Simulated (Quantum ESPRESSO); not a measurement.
# Vibrational modes of BaAlSiH

BaAlSiH, trigonal, space group P3m1 (No. 156), a = 4.269 Å and c = 5.021 Å. Drawn are two of the zone-centre modes. The arrows give direction and relative size of each atom's displacement. Modes computed with LDA in Quantum ESPRESSO.

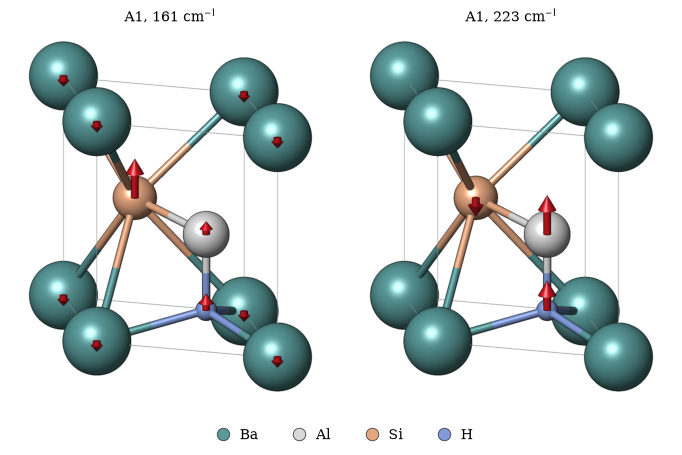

The A1 mode at 161 cm⁻¹: Si has 68 % of the kinetic energy. It is active in infrared absorption and Raman scattering. The A1 mode at 223 cm⁻¹: Al has 76 % of the kinetic energy. It is active in infrared absorption and Raman scattering. For polar vibrations these are the transverse frequencies; the longitudinal partner, which the crystal's own electric field lifts, lies higher.

The structure is taken as given: this run doesn't tell whether it is the form that the compound takes at room conditions.

Measured cost of this study's runs, whether or not they are used above (LDA, BaAlSiH, 4 atoms, k-mesh 6×6×4, cutoff 62 Ry), on shared hosts:

| program | run | hardware | wall time |
| --- | --- | --- | --- |
| Quantum ESPRESSO's pw.x | SCF | 8 MPI ranks of Arm Neoverse V2 | 4.7 s |
| Quantum ESPRESSO's ph.x | phonons by linear response | 8 MPI ranks of Arm Neoverse V2 | 4.7 min |
| Quantum ESPRESSO's dynmat.x | zone-centre modes, IR and Raman | 1 thread of Arm Neoverse V2 | 0.47 s |

Each time is that of one step. Some steps read the files of earlier runs, which need not all be listed here.

[This study's Quantum ESPRESSO runs used a patched development version (8.0dev).]
